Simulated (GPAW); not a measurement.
# Magnetic state of La2Fe2S2O3 from several starts

Aim: find out whether La2Fe2S2O3 carries moments, and which collinear order costs least.

Main program and level: GPAW 26.7.0; PBE with U = 4.5 eV on Fe d; plane waves with GPAW's PAW setups, scalar-relativistic.

Experimental background.

For La2Fe2O3S2, tetragonal layered oxychalcogenide (solid-state synthesised powder, 4 K), “Magnetic and Structural Properties of the Iron Oxychalcogenides La2O2Fe2OM2 (M= S, Se)” (2018, arxiv:1801.00342) gives, by neutron powder diffraction, magnetic Rietveld: moment (ordered Fe2+ moment) 2.32 ± 0.04 μB [moment depends on the assumed non-collinear AFM3 magnetic model].

## 1. The starting structure

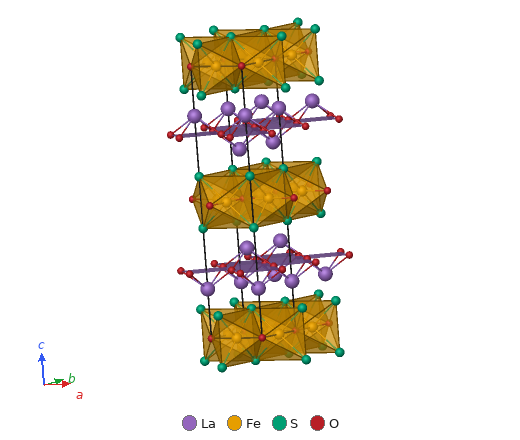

Start, viewed slightly off an axis; lanthanum purple, iron orange, sulfur teal, oxygen red. 1×2×1 cells are drawn. This picture shows the conventional cell, with its axes. Some periodic images of atoms are drawn too.

The cell comes from a database of computed structures and need not be the stable phase.

## 2. Order 1, typed as ferro ++

Parallel moments need no larger cell; this start tests for a ferromagnetic state only. A Hubbard U of customary size acts on the open shell; it was not fitted to this crystal.

File order1.py:

```python
import json
import numpy as np
from ase import Atoms
from ase.parallel import paropen, parprint
from gpaw import GPAW

atoms = Atoms(['La', 'La', 'Fe', 'Fe', 'S', 'S', 'O', 'O', 'O'],
    cell=[[-2.023877, 2.023877, 9.092222],
         [2.023877, -2.023877, 9.092222],
         [2.023877, 2.023877, -9.092222]],
    scaled_positions=[[0.181801, 0.181801, 0.0],
         [0.818199, 0.818199, 0.0],
         [0.5, 0.0, 0.5],
         [0.0, 0.5, 0.5],
         [0.404915, 0.404915, 0.0],
         [0.595085, 0.595085, 0.0],
         [0.75, 0.25, 0.5],
         [0.25, 0.75, 0.5],
         [0.0, 0.0, 0.0]],
    pbc=True,
    magmoms=[0.0, 0.0, 4.0, 4.0, 0.0, 0.0, 0.0, 0.0, 0.0])
atoms.calc = GPAW(mode={'name': 'pw', 'ecut': 700},
    xc='PBE',
    kpts={'size': (8, 8, 8), 'gamma': True},
    occupations={'name': 'fermi-dirac', 'width': 0.05},
    convergence={'density': 1e-05, 'energy': 1e-05},
    maxiter=200,
    setups={'Fe': ':d,4.5'},
    symmetry={'tolerance': 1e-4},
    txt='order1.txt')
e = atoms.get_potential_energy(force_consistent=True)
res = {'free_energy': e, 'energy_sigma0': atoms.get_potential_energy(), 'fermi_energy': atoms.calc.get_fermi_level()}
res['moments'] = atoms.get_magnetic_moments().tolist()
res['total'] = atoms.get_magnetic_moment()
parprint('site moments (muB):', np.round(res['moments'], 3))
parprint(f"total moment: {res['total']:.3f} muB")
parprint(f'free energy: {e:.6f} eV')
atoms.calc.write('order1.gpw')
with paropen('results.json', 'w') as f:
    json.dump(res, f)
```

Started as:

```sh
> OMP_NUM_THREADS=1 mpirun -n 4 gpaw python order1.py > order1.log
```

The log of the run:

```text
UserWarning: The angles between your unit-cell vectors are 155.5, 155.5 and 34.9 degrees.  Results may be wrong!  Please Niggli-reduce your unit-cell so that the angles are closer to 90 degrees:

  from ase.build import niggli_reduce
  niggli_reduce(atoms)

UserWarning: The angles between your unit-cell vectors are 155.5, 155.5 and 34.9 degrees.  Results may be wrong!  Please Niggli-reduce your unit-cell so that the angles are closer to 90 degrees:

  from ase.build import niggli_reduce
  niggli_reduce(atoms)

UserWarning: The angles between your unit-cell vectors are 155.5, 155.5 and 34.9 degrees.  Results may be wrong!  Please Niggli-reduce your unit-cell so that the angles are closer to 90 degrees:

  from ase.build import niggli_reduce
  niggli_reduce(atoms)

UserWarning: The angles between your unit-cell vectors are 155.5, 155.5 and 34.9 degrees.  Results may be wrong!  Please Niggli-reduce your unit-cell so that the angles are closer to 90 degrees:

  from ase.build import niggli_reduce
  niggli_reduce(atoms)

site moments (muB): [1.000e-02 1.000e-02 3.579e+00 3.579e+00 8.300e-02 8.300e-02 3.000e-03
 3.000e-03 1.320e-01]
total moment: 8.000 muB
free energy: -67.491786 eV

--- order1.txt ---
Input parameters:
  mode=PW(ecut=700),
  convergence={'density': 1e-05, 'energy': 1e-05},
  kpts=MonkhorstPack(size=(8, 8, 8), gamma=True),
  maxiter=200,
  occupations=Occupations(name='fermi-dirac', width=0.05),
  setups={'Fe': ':d,4.5'},
  symmetry=Symmetry(tolerance=0.0001),
  xc=XC(name='PBE')

Diagonalizing LCAO Hamiltonian
Converting LCAO to pw mode

       La

       S

       S

         O

            O
       La

         Fe
       O    Fe

Atoms  # Å, Bohr magnetons
|   | symbol |         x |         y |         z |    initial magnetic moments |
|---|--------|-----------|-----------|-----------|-----------------------------|
| 0 |     La | -0.000000 |  0.000000 |  3.305950 | ( 0.0000,  0.0000,  0.0000) |
| 1 |     La |  0.000000 | -0.000000 | 14.878494 | ( 0.0000,  0.0000,  0.0000) |
| 2 |     Fe |  0.000000 |  2.023877 |  0.000000 | ( 0.0000,  0.0000,  4.0000) |
| 3 |     Fe |  2.023877 |  0.000000 |  0.000000 | ( 0.0000,  0.0000,  4.0000) |
| 4 |      S | -0.000000 |  0.000000 |  7.363154 | ( 0.0000,  0.0000,  0.0000) |
| 5 |      S | -0.000000 |  0.000000 | 10.821290 | ( 0.0000,  0.0000,  0.0000) |
| 6 |      O |  0.000000 |  2.023877 |  4.546111 | ( 0.0000,  0.0000,  0.0000) |
| 7 |      O |  2.023877 |  0.000000 |  4.546111 | ( 0.0000,  0.0000,  0.0000) |
| 8 |      O |  0.000000 |  0.000000 |  0.000000 | ( 0.0000,  0.0000,  0.0000) |

Unit cell  # Å
| periodic |         x |         y |         z |  lengths |     angles |
|----------|-----------|-----------|-----------|----------|------------|
|      yes | -2.023877 |  2.023877 |  9.092222 | 9.532086 | 155.483008 |
|      yes |  2.023877 | -2.023877 |  9.092222 | 9.532086 | 155.483008 |
|      yes |  2.023877 |  2.023877 | -9.092222 | 9.532086 |  34.947578 |

Number of symmetries: 16

BZ-sampling:
  Number of BZ points: 512
  Number of IBZ points: 59

  Monkhorst-Pack size: [8, 8, 8]
  Monkhorst-Pack shift: [0.0625, 0.0625, 0.0625]

K-points  # in reciprocal-cell coordinates
|     |                                coordinates |     weight |
|-----|--------------------------------------------|------------|
|   0 | (  0.00000000,   0.00000000,   0.00000000) | 0.00195312 |
|   1 | (  0.12500000,  -0.12500000,   0.00000000) | 0.00781250 |
|   2 | (  0.12500000,  -0.12500000,   0.12500000) | 0.00781250 |
|   3 | (  0.12500000,   0.00000000,   0.00000000) | 0.01562500 |
|   4 | (  0.12500000,   0.12500000,  -0.12500000) | 0.00390625 |
|   5 | (  0.25000000,  -0.25000000,   0.00000000) | 0.00781250 |
|   6 | (  0.25000000,  -0.25000000,   0.12500000) | 0.01562500 |
|   7 | (  0.25000000,  -0.25000000,   0.25000000) | 0.00781250 |
|   8 | (  0.25000000,  -0.12500000,   0.00000000) | 0.03125000 |
|   9 | (  0.25000000,  -0.12500000,   0.12500000) | 0.01562500 |
| ... |                                            |            |
|  58 | (  0.50000000,   0.50000000,   0.50000000) | 0.00195312 |

Plane wave coefficients: 6312
Cutoff: 700.0 eV

Spin-components: 2 (collinear spins)
Bands:           50
Projectors:      53
Spin-degeneracy: 1
Datatype:        complex128

Parallelization:
  kpt:    4
  domain: 1
  band:   1

Density:
  Valence electrons: 68.0
  Components: 2
  Grid points: [60 60 60]
  Charge: 0.0  # |e|

Potential:
  Grid points: [60 60 60]

species:
  La:
    name:    Lanthanum
    Z:       57.0
    valence: 11
    core:    46
    charge:  0.0  # [|e|]
    compensation charges:
      type: gauss
      rc: 0.35  # [Å]
      lmax: 2
    cutoffs:
      filter: 1.17  # [Å]
      core: 2.19  # [Å]
    projectors
    | kind |    occ | energy [eV] | rcut [Å] |
    |------|--------|-------------|----------|
    |   5s |  2.000 |     -38.923 |    1.164 |
    |   6s |  2.000 |      -3.679 |    1.164 |
    |   5p |  6.000 |     -22.400 |    1.164 |
    |   6p |  0.000 |      -1.352 |    1.164 |
    |   5d |  1.000 |      -3.090 |    1.164 |
    |   4f |  0.000 |      -4.340 |    1.164 |
    |    d |        |      24.122 |    1.164 |
    |    f |        |      22.872 |    1.164 |

    Using partial waves for La as LCAO basis

  Fe:
    name:    Iron
    Z:       26.0
    valence: 8
    core:    18
    charge:  0.0  # [|e|]
    Hubbard: {U: 4.5,  # eV
              l: 2,
              scale: True}
    compensation charges:
      type: gauss
      rc: 0.33  # [Å]
      lmax: 2
    cutoffs:
      filter: 2.06  # [Å]
      core: 2.67  # [Å]
    projectors
    | kind |    occ | energy [eV] | rcut [Å] |
    |------|--------|-------------|----------|
    |   4s |  2.000 |      -5.291 |    1.164 |
    |   4p |  0.000 |      -1.326 |    1.058 |
    |   3d |  6.000 |      -7.505 |    1.058 |
    |    s |        |      21.920 |    1.164 |
    |    p |        |      25.885 |    1.058 |
    |    d |        |      19.706 |    1.058 |

    Using partial waves for Fe as LCAO basis

  S:
    name:    Sulfur
    Z:       16.0
    valence: 6
    core:    10
    charge:  0.0  # [|e|]
    compensation charges:
      type: gauss
      rc: 0.24  # [Å]
      lmax: 2
    cutoffs:
      filter: 1.77  # [Å]
      core: 1.66  # [Å]
    projectors
    | kind |    occ | energy [eV] | rcut [Å] |
    |------|--------|-------------|----------|
    |   3s |  2.000 |     -17.254 |    0.974 |
    |   3p |  4.000 |      -7.008 |    0.979 |
    |    s |        |       9.957 |    0.974 |
    |    p |        |      20.203 |    0.979 |
    |    d |        |       0.000 |    0.900 |

    Using partial waves for S as LCAO basis

  O:
    name:    Oxygen
    Z:       8.0
    valence: 6
    core:    2
    charge:  0.0  # [|e|]
    compensation charges:
      type: gauss
      rc: 0.21  # [Å]
      lmax: 2
    cutoffs:
      filter: 1.17  # [Å]
      core: 0.83  # [Å]
    projectors
    | kind |    occ | energy [eV] | rcut [Å] |
    |------|--------|-------------|----------|
    |   2s |  2.000 |     -23.961 |    0.688 |
    |   2p |  4.000 |      -9.029 |    0.598 |
    |    s |        |       3.251 |    0.688 |
    |    p |        |      18.182 |    0.598 |
    |    d |        |       0.000 |    0.619 |

    Using partial waves for O as LCAO basis

Reference energy: -559302.951341  # eV

eigensolver:
  PPCG
  Converge bands: occupied
  niter=2

density mixing:
  MSR1-Mixer
  Pratt-step length: 0.05
  Maximum mixing coefficient: 0.75
  Old densities: 10
  SVD Regularization: 0.005
  Good broyden scale: 1.0
  Trust region scale: 1.0
  Backstep threshold: 4.0
  History deletion threshold: 6.0
  Fourier metric: weight=20.0, sigma=0.015

occupation numbers:
  Fermi-Dirac:
    width: 0.0500  # eV

poisson solver:
  ecut: 5600.0  # eV

xc functional:
  name: PBE with 2 nearest neighbor stencil

convergence criteria:
- Maximum integral of absolute [dens]ity change: 1e-05 electrons / valence electron
- Maximum [total energy] change in last 3 cyles: 1e-05 eV / valence electron
- Maximum integral of absolute [eigenst]ate change: 4e-08 eV^2 / valence electron
maximum number of iterations: 200

SCF iterations
|iter     |      energy | eigst |  dens |  magmom |
|---------|-------------|-------|-------|---------|
|iter:   1|       0s |  -71.126611 | +0.47 |       |  +8.0221|
|iter:   2|      61s |  -69.192606 | -0.48 | -0.90 |  +8.0217|
|iter:   3|     122s |  -65.836386 | +0.55 | -0.94 |  +7.9996|
|iter:   4|     183s |  -66.128691 | -0.33 | -1.27 |  +7.9990|
|iter:   5|     243s |  -66.333987 | -1.09 | -1.44 |  +8.0004|
|iter:   6|     304s |  -66.765646 | -1.41 | -1.66 |  +7.9996|
|iter:   7|     365s |  -67.467614 | -1.08 | -1.80 |  +7.9998|
|iter:   8|     425s |  -67.483227 | -1.87 | -2.03 |  +8.0002|
|iter:   9|     485s |  -67.489105 | -2.43 | -2.37 |  +8.0003|
|iter:  10|     545s |  -67.487767 | -2.97 | -2.54 |  +8.0001|
|iter:  11|     606s |  -67.490739 | -2.99 | -2.77 |  +8.0000|
|iter:  12|     666s |  -67.491549 | -3.91 | -3.13 |  +8.0000|
|iter:  13|     726s |  -67.491640 | -4.35 | -3.58 |  +8.0000|
|iter:  14|     786s |  -67.491724c| -4.50 | -3.80 |  +8.0000|
|iter:  15|     847s |  -67.491779c| -4.44 | -3.95 |  +8.0000|
|iter:  16|     907s |  -67.491785c| -5.28 | -4.18 |  +8.0000|
|iter:  17|     968s |  -67.491785c| -6.20 | -4.62 |  +8.0000|
|iter:  18|    1028s |  -67.491786c| -6.42 | -5.03c|  +8.0000|
|iter:  19|    1080s |  -67.491786c| -7.16 | -5.39c|  +8.0000|
|iter:  20|    1112s |  -67.491786c| -7.63c| -5.83c|  +8.0000|

Converged in 20 steps
Energy contributions relative to reference atoms: (reference = -559302.951341)

Energy contributions:
  Kinetic:         131.527150
  Coulomb:        -118.734947
  Zero:             -0.353695
  External:          0.000000
  Xc:              -79.930294
  Entropy:          -0.000000
  Spinorbit:         0.000000
  ----------------------------
  Free energy:     -67.491786
  Extrapolated:    -67.491786

dipole moment: (-44.526400, -44.526400, 105.591007)  # |e|*Ang

Total magnetic moment: (0.000000, 0.000000, 8.000000)

Local magnetic moments
|        x |        y |        z |
|----------|----------|----------|
| 0.000000 | 0.000000 | 0.009644 |  # La   0
| 0.000000 | 0.000000 | 0.009644 |  # La   1
| 0.000000 | 0.000000 | 3.579069 |  # Fe   2
| 0.000000 | 0.000000 | 3.579069 |  # Fe   3
| 0.000000 | 0.000000 | 0.083444 |  # S    4
| 0.000000 | 0.000000 | 0.083444 |  # S    5
| 0.000000 | 0.000000 | 0.003361 |  # O    6
| 0.000000 | 0.000000 | 0.003361 |  # O    7
| 0.000000 | 0.000000 | 0.131800 |  # O    8

Fermi level: 8.675
Eigenvalues  # (at kpt = [0.000, 0.000, 0.000])
| band index |      eig [eV] | occ [0-1] |      eig [eV] | occ [0-1] |
|------------|---------------|-----------|---------------|-----------|
|          0 |       -23.056 |     1.000 |       -23.047 |     1.000 |
|        ... |               |           |               |           |
|         26 |         4.743 |     1.000 |         7.104 |     1.000 |
|         27 |         4.874 |     1.000 |         7.104 |     1.000 |
|         28 |         4.874 |     1.000 |         7.174 |     1.000 |
|         29 |         4.921 |     1.000 |         7.542 |     1.000 |
|         30 |         5.923 |     1.000 |         9.449 |     0.000 |
|         31 |         5.923 |     1.000 |        10.689 |     0.000 |
|         32 |         5.934 |     1.000 |        10.730 |     0.000 |
|         33 |         7.003 |     1.000 |        11.316 |     0.000 |
|         34 |         7.003 |     1.000 |        11.316 |     0.000 |
|         35 |         7.425 |     1.000 |        11.478 |     0.000 |
|         36 |         7.491 |     1.000 |        11.647 |     0.000 |
|         37 |         7.491 |     1.000 |        11.795 |     0.000 |
|         38 |        10.625 |     0.000 |        11.986 |     0.000 |
|         39 |        11.048 |     0.000 |        11.986 |     0.000 |
|         40 |        11.262 |     0.000 |        12.033 |     0.000 |
|         41 |        11.786 |     0.000 |        12.033 |     0.000 |
|        ... |               |           |               |           |
|         49 |        12.168 |     0.000 |        12.736 |     0.000 |

Gap: 1.612 eV
Transition (v -> c):
  (s=0, k=55, n=37, [0.50, 0.50, 0.12]) -> (s=1, k=0, n=30, [0.00, 0.00, 0.00])
Direct/indirect transitions are different
Direct gap: 1.729 eV
Transition at: (s=0->1, k=58, n=37, [0.50, 0.50, 0.50])
```

Wall time 20 min (4 MPI ranks of Arm Neoverse V1, shared host); peak memory 4.2 GiB.

The program warns that the cell vectors are strongly skewed. A reduced cell would be the safer input.

Spin moment in the augmentation sphere by atom:

```csv
atom,spin moment in the augmentation sphere (μB)
La1,0.01
La2,0.01
Fe3,3.58
Fe4,3.58
S5,0.08
S6,0.08
O7,0.00
O8,0.00
O9,0.13
```

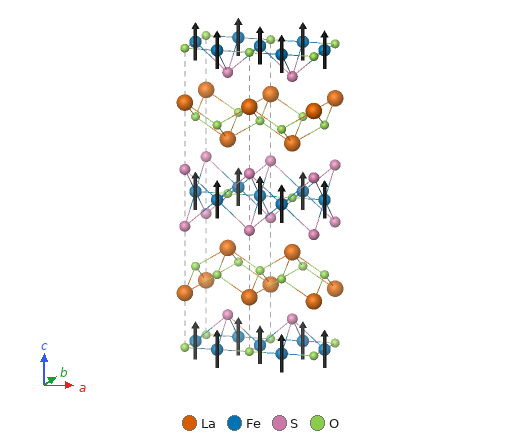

Spin moment in the augmentation sphere as arrows, the longest 3.58 μB. Up and down stand for the sign. Arrows give size and sign along the axis of quantisation, drawn up and down the page. 2×1×1 conventional cells are drawn. Some periodic images of atoms are drawn too.

Read from the output:

```
magnetization : 8 μB
final state   : ferromagnetic
```

After 20 cycles the largest moment stands at 3.58 μB.

[end of part 1 of 2]

[Logs and program files are shortened in this print: banners, set-up blocks, solver, clock and traceback lines can be left out without a mark of their own.]

[Logs are printed without paths, hosts, clocks, repeated set-up lines and the standing remarks that a program may print on its own settings, such as how far it seeks lower states.]

[Hosts, paths, dates, database ids (printed as entryN), source tags and the programs' standing remarks are cut or masked in the printed files.]

[Where a cell is said to come from a database of computed structures, the database is the Materials Project.]
